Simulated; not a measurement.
# Bands of Cu₂O along high-symmetry lines

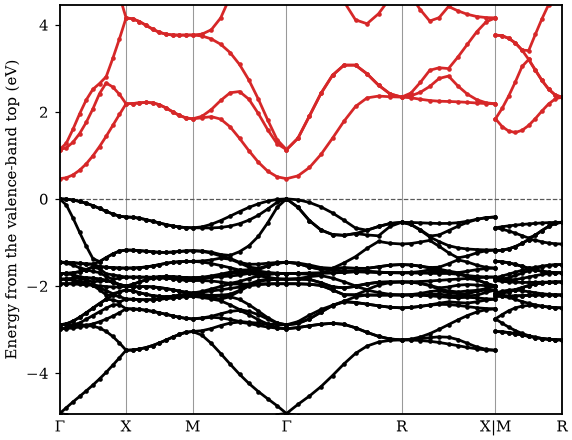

Cuprite (Cu₂O) in the cubic space group Pn3̄m, a = 4.260 Å. The plot shows bands computed with PBEsol (a plane-wave cutoff of 1252 eV and 5 × 5 × 5 k-points). Dots are the computed points. Zero is the top of the valence band.

Both band edges lie at Γ on this path. The gap is 0.46 eV and direct on this path, to within 0.01 eV. Gaps from PBEsol tend to fall short of measured ones, often by a third or more.

The run (SCF, optical response and bands, PBEsol, Cu2O, 6 atoms, k-mesh 5×5×5, cutoff 1251.7 eV, dense mesh 6×6×6) took 54 s on 4 threads of Arm Neoverse V2, shared host.
